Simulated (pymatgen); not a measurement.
# AgO: X-ray and neutron lines compared

AgO (space group Cccm, No. 66); a = 4.667 Å, b = 4.694 Å and c = 5.581 Å (computed by DFT). The two patterns below are simulations from the same structure, for Fe Kα radiation (1.9373 Å) and neutrons of 1.494 Å (without magnetic scattering). The axis Q = 4π sin θ/λ doesn’t depend on the wavelength, so lines of the same planes stand at the same place.

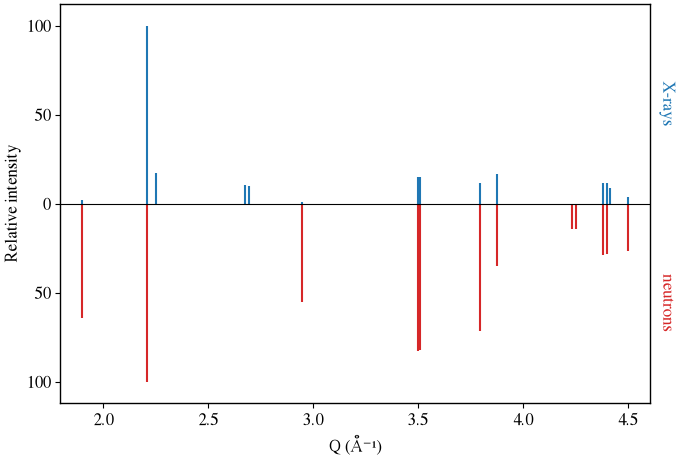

(111), at d = 2.846 Å, is the strongest line with both in the range shown. (022) goes from 15 % with X-rays to 83 % with neutrons. X-rays scatter from electrons, so Ag with 47 of them outweighs O with 8, and the atoms' scattering falls off towards high Q. Neutrons scatter from nuclei, without such a fall-off, and with scattering lengths that have nothing to do with the number of electrons: 5.9 fm for Ag and 5.8 fm for O. Both patterns are scaled to their strongest line in the range shown; lines under about 2 % are missing. The structure is taken as given: this run doesn't tell whether it is the form that the compound takes at room conditions.

Run times and hardware (pymatgen, AgO), all on 1 thread of Arm Neoverse V1, shared host:

| run | wall time |
| --- | --- |
| X-ray powder pattern | 1.6 s |
| neutron powder pattern | 1.6 s |
